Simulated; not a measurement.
## Single-point calculation, with input and output: CH5In

System: CH5In, multiplicity 5.
Method: UHF, rpa/def2-mTZVP.

Some settings of this run were made unusual or wrong on purpose. The geometry comes from this level: PBE0-D4/def2-TZVP.

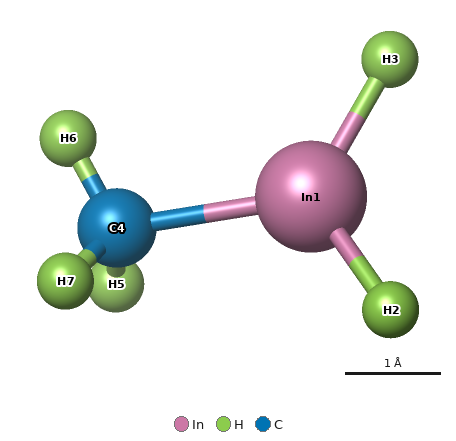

Figure 1. The structure (ball-and-stick view, seen at a tilt; atoms are numbered from 1 in the order of the input). Sticks mark near contacts.

### Input file
```yaml
crystal:
  periodic: [false, false, false]
  atoms:
    - {symbol: In, position_ang: [0.567708, 0.993024, 0.002709]}
    - {symbol: H, position_ang: [2.298409, 1.002995, 0.026891]}
    - {symbol: H, position_ang: [-0.286236, 2.497332, -0.049981]}
    - {symbol: C, position_ang: [-0.505250, -0.873712, 0.016030]}
    - {symbol: H, position_ang: [-0.588431, -1.243877, -1.009529]}
    - {symbol: H, position_ang: [-1.512587, -0.749698, 0.413971]}
    - {symbol: H, position_ang: [0.026377, -1.626064, 0.599909]}
basis:
  gaussian: {orbitals: def2-mTZVP}
magnetization: {spin_polarized: true, initial_magnetization: 4}
hamiltonian: {xc: {name: HF}}
correlation: {method: rpa, electrons: all}
scf: {omitted_lower_state_checks: [starts]}
```

Run on 4 threads of Arm Neoverse V2, 23 GiB of memory available, shared host.

Launch command:
```bash
dft run in.yaml --threads 4 --pin off --events-out ev --progress --plain --max-ram 3916MiB
```

### What the program printed
```
Functional definition: HF
  name "HF"
  cite "Fock, Z. Phys. 61, 126 (1930) doi:10.1007/BF01340294"
  parent pbe
  exchange = exact_x
  correlation = 0
these checks for a lower state are left out or cut short: starts
793 factors; integrals over basis functions are off by at most 1.1e-3 eV
mean field evaluation 1: about -6245.3403 eV, gradient 1.6e1 eV
mean field evaluation 2: about -6245.4613 eV, gradient 1.6e1 eV
mean field evaluation 4: about -6248.2536 eV, gradient 2.8e0 eV
mean field evaluation 8: about -6248.4760 eV, gradient 2.2e-1 eV
mean field evaluation 16: about -6248.4822 eV, gradient 2.2e-6 eV
mean field -6248.48222026 eV, -229.6274862211 hartree, gradient 2.3e-6 eV, S^2 6.031882; 0 other end points of the search recorded, 0 dependent functions left out
reference -6248.48222026 eV, -229.6274862211 hartree; 18, 14 occupied and 52, 56 virtual orbitals, 793 factors
Total energy: -6258.14125801 eV, -229.9824493113 hartree
Checks for a lower state left out: starts
```

### What the run reported

| quantity | value |
| --- | --- |
| outcome | converged |
| total energy | −6258.1413 eV |
| mean-field energy | −6248.4822 eV |
| ⟨S²⟩ | 6.032 |
| SCF solution under orbital rotations | stable |
| wall time | 0.6 s (CPU time 1.9 s) |
| peak memory | 0.17 GiB |

### Diagnosis

A setting was made wrong on purpose: spin. The program still converged; that alone doesn't make its numbers results for the intended system.
